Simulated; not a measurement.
## Al$_{3}$Cr (space group I4/mmm, No. 139): the states at the Fermi level

```
Al Cr
1.0
    -1.89942    1.89942    4.02144
     1.89942   -1.89942    4.02144
     1.89942    1.89942   -4.02144
Al Cr
3 1
Direct
  0.75000 0.25000 0.50000
  0.25000 0.75000 0.50000
  0.50000 0.50000 0.00000
  0.00000 0.00000 0.00000
```

Computed with DFT LDA, scalar-relativistic, plane waves, PAW; levels and slopes on a dense k mesh at the converged density. Collinear spin polarisation. Mesh 24×24×24, interpolated with the band slopes. Unrelaxed database geometry (residual pressure −8 GPa). The cell comes from a database of computed structures, not from a measurement.

## 1. The sheets

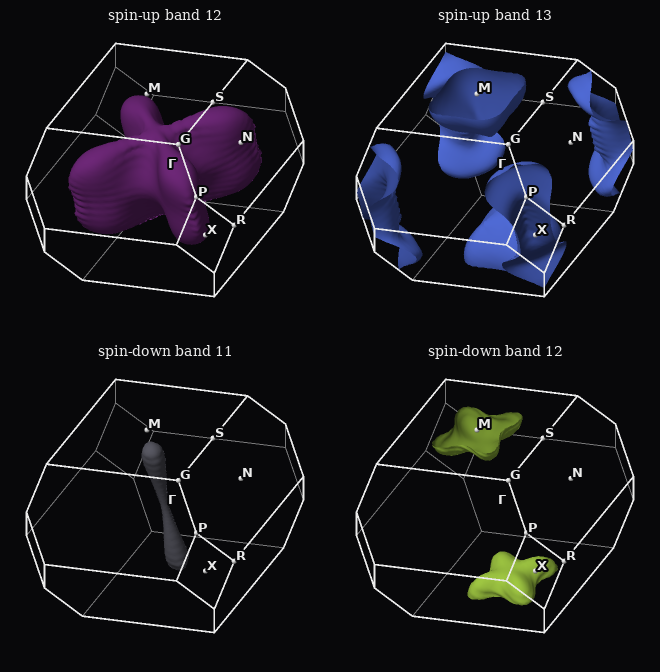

The figure shows the computed Fermi surface of this crystal. Each panel holds one band. The brighter face of a sheet looks towards empty states.

**Summarise the topology of this Fermi surface.**

Four bands cross the Fermi level; this is a three-dimensional metal.

Spin-up band 12: one hole pocket centred at Γ (15 % of the zone).
Spin-up band 13: one electron pocket centred at M (4.9 % of the zone) and one open electron tube parallel to Γ–M.
Spin-down band 11: one hole pocket centred at Γ (0.50 % of the zone).
Spin-down band 12: one electron pocket centred at M (1.7 % of the zone).
A pocket cut by a face of the zone is counted once with the part on the opposite face.

**What does the calculation give for N(E_F) and the Drude plasma frequency?**

The density of states at the Fermi level is 1.8 states/eV per primitive cell. The intraband plasma frequencies along the cartesian axes x, y and z of the cell as given are 2.3, 2.3 and 2.0 eV.

## 2. The two spins

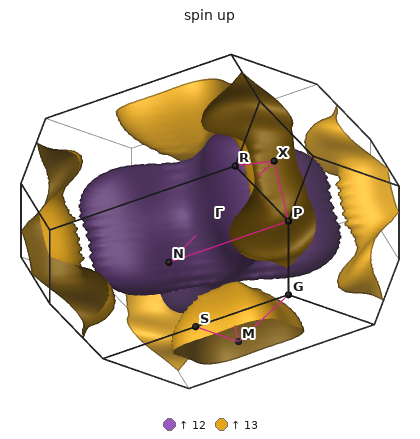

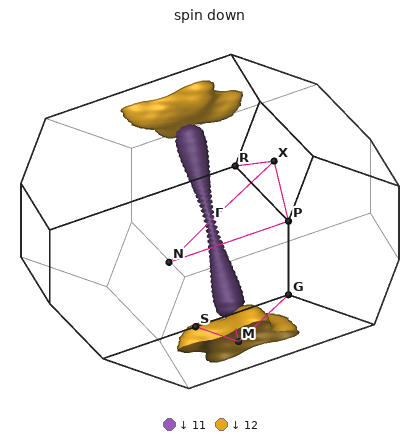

Spin-resolved Fermi surfaces of this crystal; the net moment is 1.0 μB per cell, and spin up is the majority channel.

**What is the spin polarisation of the states at the Fermi level?**

Spin up has two and spin down two bands crossing, with 1.6 and 0.22 states/eV per cell, so (N↑ − N↓)/(N↑ + N↓) = 0.76.

## 3. Cuts and bands

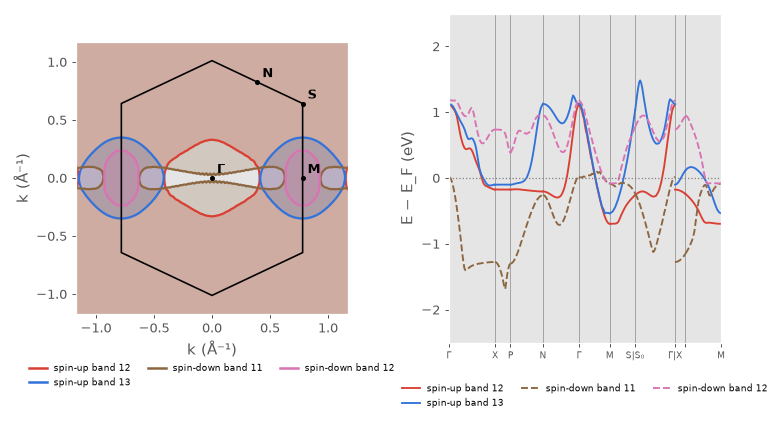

This crystal: cut through the Fermi surface in the plane through Γ, M and N, filled states shaded, and the bands that cross the Fermi level.

**For each band, read its level at the labelled points (eV from the Fermi level).**

| band | Γ | M | X | P | N |
| --- | --- | --- | --- | --- | --- |
| spin-up band 12 | +1.12 | −0.70 | −0.18 | −0.18 | −0.20 |
| spin-up band 13 | +1.12 | −0.54 | −0.10 | −0.10 | +1.13 |
| spin-down band 11 | +0.02 | −0.08 | −1.28 | −1.30 | −0.26 |
| spin-down band 12 | +1.18 | −0.08 | +0.74 | +0.38 | +0.95 |

Negative values are filled states.

## 4. Weight on the atoms

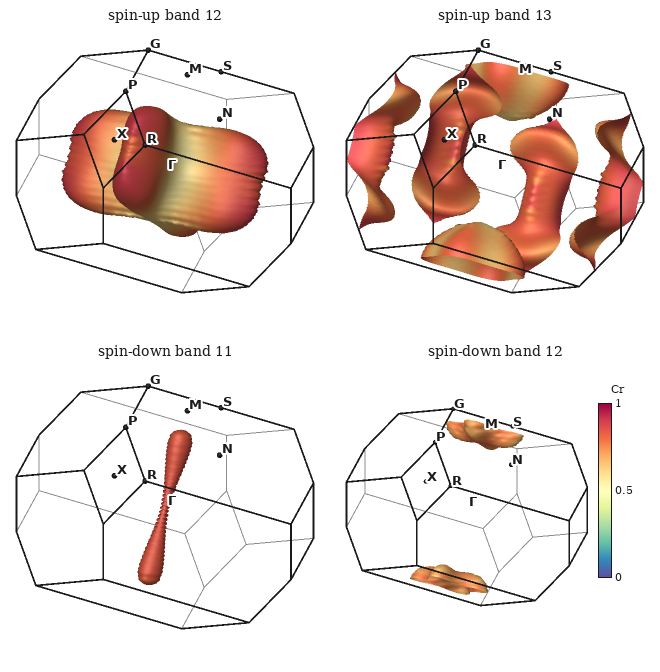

Fermi surface of this crystal, coloured by the weight of the states on Cr (Voronoi cells).

**On which elements do the states at the Fermi level lie?**

Spin-up band 12: Cr (77 %) and Al (23 %). Spin-up band 13: Cr (79 %) and Al (21 %). Spin-down band 11: Cr (83 %) and Al (17 %). Spin-down band 12: Cr (73 %) and Al (27 %).

The run ends with a net moment of 1.0 μB a cell, the order reached from its starting moments, not necessarily the lowest. Necks and pockets thinner than about two mesh steps aren't resolved, so separate pockets may in truth be joined.

Cost: 2.8 min on 1 thread of Intel(R) Xeon(R) Platinum 8259CL CPU @ 2.50GHz (Skylake/Cascade Lake), with other jobs on the host, peak memory 1.2 GiB.
